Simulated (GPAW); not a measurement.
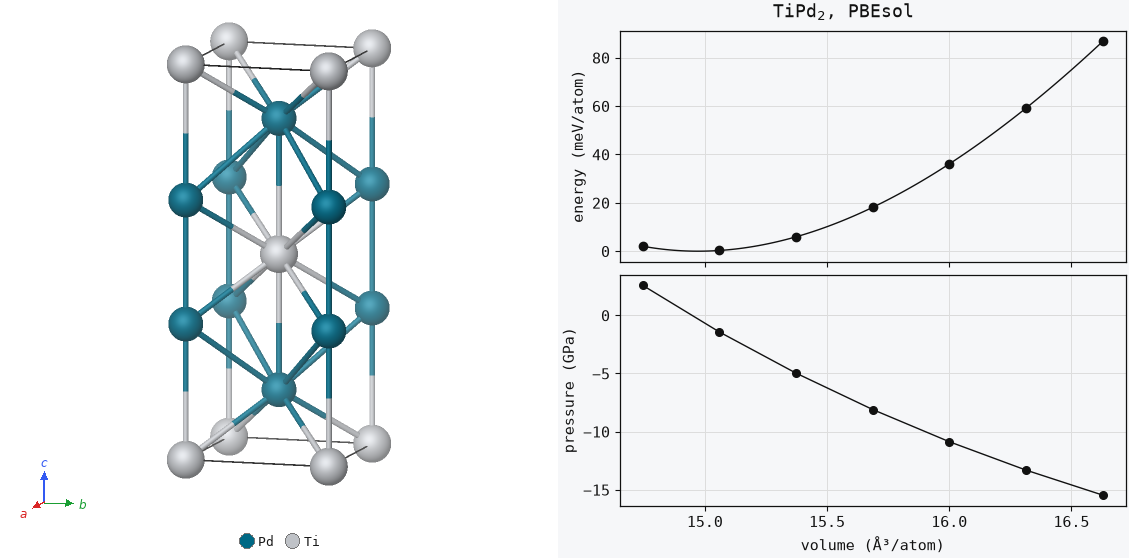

The picture above shows the energy and pressure against volume for TiPd₂, space group I4/mmm (No. 139). The conventional cell is drawn beside the plot.

Cell as given: a = 4.962 Å, b = 4.962 Å, c = 4.962 Å, α = 141.46°, β = 141.46°, γ = 55.64°; 3 atoms.

Computed with GPAW 26.7.0: PAW DFT in plane waves, on a grid or in atomic orbitals, no spin polarisation; energies at scaled volumes of the given cell, shape and fractions fixed, counted from the fit's minimum, third-order Birch-Murnaghan fit. Level: PBEsol.

k mesh 11×11×11; occupations Fermi–Dirac; smearing width 0.05 eV; potentials PAW data sets made by gpaw setup for the functional; wave cutoff 600 eV; program settings basis pw.

> Give the fitted equation-of-state parameters.

A third-order Birch–Murnaghan fit gives V0 = 14.97 Å³/atom, B0 = 187 GPa and B′ = 5.0.

> Read off the course of the pressure.

It falls from 2.58 GPa at volume 14.75 Å³/atom to −15.46 GPa at 16.63 Å³/atom, and changes sign near 14.95 Å³/atom.

Caveats: shape and atomic fractions are frozen while scaling, which makes layered, chain and framework solids too stiff.

The PBEsol equation of state behind this (3 atoms in its input) took 8 min of wall time on 4 MPI ranks of Arm Neoverse V2. The host was shared, so the time is rough.
